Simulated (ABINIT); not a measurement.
# BaF2 (Frankdicksonite): G0W0 with ABINIT, start to end

Wanted: ground state, empty states, screening and self-energy for BaF2 (Frankdicksonite).

Main program and level: ABINIT 10.8.3; LDA and many-body steps on it, plane waves.

### 1. The starting structure

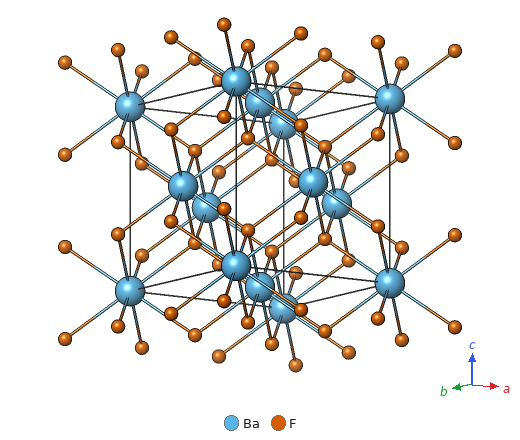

The cell as given, from a free direction (barium blue, fluorine orange). This picture shows the conventional cell, with its axes. Some periodic images of atoms are drawn too.

The cell and positions come from the Crystallography Open Database and are kept as given unless a step says otherwise. Spin-orbit coupling is left out unless a step names it.

### 2. Ground state

This step: ABINIT 10.8.3; DFT, LDA, plane waves, norm-conserving pseudopotentials.

The ground-state density comes first.

Contents of run.abi:

```
acell 3*1.0 Angstrom
rprim 
  0.000000000000 3.100050000000 3.100050000000
  3.100050000000 0.000000000000 3.100050000000
  3.100050000000 3.100050000000 0.000000000000
ntypat 2
znucl 56 9
natom 3
typat 1 2 2
xred 
  0.000000000000 0.000000000000 0.000000000000
  0.250000000000 0.250000000000 0.250000000000
  0.750000000000 0.750000000000 0.750000000000
pp_dirpath "pseudos"
pseudos "Ba.upf, F.upf"
ecut 36
ngkpt 6 6 6
nshiftk 1
shiftk 0 0 0
kptopt 1
chksymbreak 0
nband 17
occopt 1
tolvrs 1e-10
nstep 60
prtwf 0
optforces 0
optstress 0
indata_prefix "in"
outdata_prefix "out"
tmpdata_prefix "tmp"
```

The run is started by

```sh
$ OMP_NUM_THREADS=1 mpirun -n 4 abinit run.abi > log
```

Numbers of over 12 decimals in the logs are rounded to 6 here.

Output:

```text
.Version 10.8.3 of ABINIT. v10.8.2 released Aug 2026.

 Symmetries : space group Fm -3 m (#225); Bravais cF (face-center cubic)
================================================================================
 Values of the parameters that define the memory need of the present run
     intxc =       0    ionmov =       0      iscf =       7    lmnmax =       6
     lnmax =       6     mgfft =      48  mpssoang =       3    mqgrid =    3001
     natom =       3  nloc_mem =       1    nspden =       1   nspinor =       1
    nsppol =       1      nsym =      48    n1xccc =    2501    ntypat =       2
    occopt =       1   xclevel =       1
-    mband =          17        mffmem =           1         mkmem =           4
       mpw =        4168          nfft =      110592          nkpt =          16
================================================================================
  Rough estimation (10% accuracy) of disk space for files :
================================================================================

--------------------------------------------------------------------------------
------------- Echo of variables that govern the present computation ------------
--------------------------------------------------------------------------------
 -outvars: echo values of preprocessed input variables --------
            acell      1.8897261259E+00  1.8897261259E+00  1.8897261259E+00 Bohr

      chksymbreak           0
             ecut      3.60000000E+01 Hartree
-          fftalg         312

              ixc       -1012
              kpt      0.00000000E+00  0.00000000E+00  0.00000000E+00
                       1.66666667E-01  0.00000000E+00  0.00000000E+00
                       3.33333333E-01  0.00000000E+00  0.00000000E+00
                       5.00000000E-01  0.00000000E+00  0.00000000E+00
                       1.66666667E-01  1.66666667E-01  0.00000000E+00
                       3.33333333E-01  1.66666667E-01  0.00000000E+00
                       5.00000000E-01  1.66666667E-01  0.00000000E+00
                      -3.33333333E-01  1.66666667E-01  0.00000000E+00
                      -1.66666667E-01  1.66666667E-01  0.00000000E+00
   [... 5 further rows ...]
                      -3.33333333E-01  3.33333333E-01  1.66666667E-01
                      -3.33333333E-01  5.00000000E-01  1.66666667E-01
         kptrlatt        6    0    0      0    6    0      0    0    6
          kptrlen      4.97088612E+01
P           mkmem           4
            natom           3
            nband          17
            ngfft          48      48      48
             nkpt          16
            nstep          60
             nsym          48
           ntypat           2
              occ      2.000000  2.000000  2.000000  2.000000  2.000000  2.000000
                       2.000000  2.000000  2.000000  2.000000  2.000000  2.000000
                       0.000000  0.000000  0.000000  0.000000  0.000000
        optforces           0
        optstress           0
            prtwf           0
            rprim      0.0000000000E+00  3.1000500000E+00  3.1000500000E+00
[...]
spgroup         225

           tolvrs      1.00000000E-10

             xred      0.0000000000E+00  0.0000000000E+00  0.0000000000E+00
[...]
znucl       56.00000    9.00000

================================================================================

 chkinp: Checking input parameters for consistency.

================================================================================
== DATASET  1 ==================================================================
-   mpi_nproc: 4, omp_nthreads: 1 (-1 if OMP is not activated)

--- !DatasetInfo
iteration_state: {dtset: 1, }
dimensions: {natom: 3, nkpt: 16, mband: 17, nsppol: 1, nspinor: 1, nspden: 1, mpw: 4168, }
cutoff_energies: {ecut:  36.0, pawecutdg:  -1.0, }
electrons: {nelect:   2.40000000E+01, charge:   0.00000000E+00, occopt:   1.00000000E+00, tsmear:   1.00000000E-02, }

 Real(R)+Recip(G) space primitive vectors, cartesian coordinates (Bohr,Bohr^-1):
 R(1)=  0.0000000  5.8582455  5.8582455  G(1)= -0.0853498  0.0853498  0.0853498
 R(2)=  5.8582455  0.0000000  5.8582455  G(2)=  0.0853498 -0.0853498  0.0853498
 R(3)=  5.8582455  5.8582455  0.0000000  G(3)=  0.0853498  0.0853498 -0.0853498
 Unit cell volume ucvol=  4.0209872E+02 bohr^3
 Angles (23,13,12)=  6.00000000E+01  6.00000000E+01  6.00000000E+01 degrees

 getcut: wavevector=  0.0000  0.0000  0.0000  ngfft=  48  48  48
         ecut(hartree)=     36.000   => boxcut(ratio)=   2.14507

--- Pseudopotential description ------------------------------------------------
- Ba Generated using ONCVPSP code by D. R. Hamann
- 56.00000  10.00000  180309                  znucl, zion, pspdat
12 -1012 2 -1 1912                            pspcod,pspxc,lmax,lloc,mmax
     nproj     2     2     2
  pspatm : epsatm=   25.95172157
         --- l  ekb(1:nproj) -->
[...]
pspatm: atomic psp has been read  and splines computed

- F Generated using ONCVPSP code by D. R. Hamann
-  9.00000   7.00000  201202                  znucl, zion, pspdat
12 -1012 2 -1 824                             pspcod,pspxc,lmax,lloc,mmax
     nproj     2     2     1
  pspatm : epsatm=    4.94580260
         --- l  ekb(1:nproj) -->
[...]
2   -2.364936
 pspatm: atomic psp has been read  and splines computed

   8.60239842E+02                                ecore*ucvol(ha*bohr**3)
--------------------------------------------------------------------------------

_setup2: Arith. and geom. avg. npw (full set) are    4149.477    4149.461

================================================================================

--- !BeginCycle
iteration_state: {dtset: 1, }
solver: {iscf: 7, nstep: 60, nline: 4, wfoptalg: 0, }
tolerances: {tolvrs: 1.00E-10, }

     iter   Etot(hartree)      deltaE(h)  residm     vres2
 ETOT  1  -77.406965335398    -7.741E+01 7.960E-02 5.444E+02
 ETOT  2  -77.400123162225     6.842E-03 1.968E-03 6.450E+02
 ETOT  3  -77.577510762581    -1.774E-01 2.547E-03 1.848E+01
 ETOT  4  -77.581371114101    -3.860E-03 3.836E-04 1.155E-01
 ETOT  5  -77.581394512666    -2.340E-05 9.348E-04 5.498E-03
 ETOT  6  -77.581394658375    -1.457E-07 1.279E-03 3.711E-04
 ETOT  7  -77.581394666616    -8.241E-09 4.928E-04 4.427E-06
 ETOT  8  -77.581394667941    -1.325E-09 5.293E-04 1.551E-07
 ETOT  9  -77.581394667944    -2.800E-12 1.104E-04 1.820E-08
 ETOT 10  -77.581394667947    -2.657E-12 1.110E-04 1.494E-11

 At SCF step   10       vres2   =  1.49E-11 < tolvrs=  1.00E-10 =>converged.

--- !ResultsGS
iteration_state: {dtset: 1, }
comment   : Summary of ground state results
lattice_vectors:
- [  0.0000000,   5.8582455,   5.8582455, ]
- [  5.8582455,   0.0000000,   5.8582455, ]
- [  5.8582455,   5.8582455,   0.0000000, ]
lattice_lengths: [   8.28481,    8.28481,    8.28481, ]
lattice_angles: [ 60.000,  60.000,  60.000, ] # degrees, (23, 13, 12)
lattice_volume:   4.0209872E+02
convergence: {deltae: -2.657E-12, res2:  1.494E-11, residm:  1.110E-04, diffor:  0.000E+00, }
etotal    :  -7.75813947E+01
entropy   :   0.00000000E+00
fermie    :   1.26191632E-02
cartesian_stress_tensor: null
pressure_GPa: null
xred      :
- [  0.0000E+00,   0.0000E+00,   0.0000E+00, Ba]
- [  2.5000E-01,   2.5000E-01,   2.5000E-01,  F]
- [  7.5000E-01,   7.5000E-01,   7.5000E-01,  F]
cartesian_forces: null
force_length_stats: {min: null, max: null, mean: null, }

 Integrated electronic density in atomic spheres:
 ------------------------------------------------
 Atom  Sphere_radius  Integrated_density
[...]
2        2.00000          7.00336161
    3        2.00000          7.00336161
================================================================================

 ----iterations are completed or convergence reached----

 Mean square residual over all n,k,spin=   49.968E-08; max=  11.097E-05
 reduced coordinates (array xred) for    3 atoms
       0.000000000000      0.000000000000      0.000000000000
       0.250000000000      0.250000000000      0.250000000000
       0.750000000000      0.750000000000      0.750000000000
 rms dE/dt=  0.0000E+00; max dE/dt=  0.0000E+00; dE/dt below (all hartree)
    1       0.000000000000      0.000000000000      0.000000000000
    2       0.000000000000      0.000000000000      0.000000000000
    3       0.000000000000      0.000000000000      0.000000000000

 cartesian coordinates (angstrom) at end:
    1      0.000000     0.000000     0.000000
    2      1.550025     1.550025     1.550025
    3      4.650075     4.650075     4.650075
 length scales=  1.889726125908  1.889726125908  1.889726125908 bohr
              =  1.000000000000  1.000000000000  1.000000000000 angstroms
 prteigrs : about to open file out_EIG
 Fermi (or HOMO) energy (hartree) =   0.01262   Average Vxc (hartree)=  -0.34980
 Eigenvalues (hartree) for nkpt=  16  k points:
 kpt#   1, nband= 17, wtk=  0.00463, kpt=  0.0000  0.0000  0.0000 (reduced coord)
  -0.83053   -0.66507   -0.66420   -0.27156   -0.27156   -0.27156   -0.04290   -0.04290
  -0.04290    0.00987    0.00987    0.00987    0.24970    0.34961    0.34961    0.43126
   0.43126
 prteigrs : prtvol=0 or 1, do not print more k-points.

--- !EnergyTerms
iteration_state     : {dtset: 1, }
comment             : Components of total free energy in Hartree
kinetic             :  3.87808713333985E+01
hartree             :  2.07850483200106E+01
xc                  : -1.75220130689919E+01
Ewald energy        : -5.28801067633084E+01
psp_core            :  2.13937472149327E+00
local_psp           : -6.69855380113335E+01
non_local_psp       : -1.89903119921502E+00
total_energy        : -7.75813946679465E+01
total_energy_eV     : -2.11109729581138E+03
band_energy         : -6.10544920758584E+00

== END DATASET(S) ==============================================================
================================================================================

 -outvars: echo values of variables after computation  --------
           etotal     -7.7581394668E+01
            nband          17
             nkpt          16
          spgroup         225
 [... the other variables as echoed above ...]

 Calculation completed.
```

Run time: 9.7 s. Hardware: 4 MPI ranks of Arm Neoverse V2, shared host; peak memory 0.34 GiB.

This step gave:

* total energy: -2111.0973 eV
* gap: 6.451 eV
* k of the valence top: -0.1667, 0.1667, 0
* k of the conduction bottom: 0, 0, 0
* least direct gap: 6.526 eV

The gap is indirect, with the least direct gap 0.07 eV higher.

[end of part 1 of 3]

[Paths, hosts, dates, memory and timing lines, banners, echoed tables and standing remarks are left out of the program output.]

[Logs are printed without paths, hosts, clocks, repeated set-up lines and the standing remarks that a program may print on its own settings, such as how far it seeks lower states.]

[Runs of the session that timed out or met a known fault of the program may be left out.]

[Hosts, paths, dates, database ids (printed as entryN), source tags and the programs' standing remarks are cut or masked in the printed files.]

[G0W0 gaps are taken among the corrected bands and points alone; a level outside them can change the order at an edge.]

[Where the unnamed code stands beside ABINIT at settings called matched, ABINIT's density can come from a denser mesh and the files from another edition; pairs whose starting gaps differed by over 0.03 eV were left out, so agreement reads better than it is.]
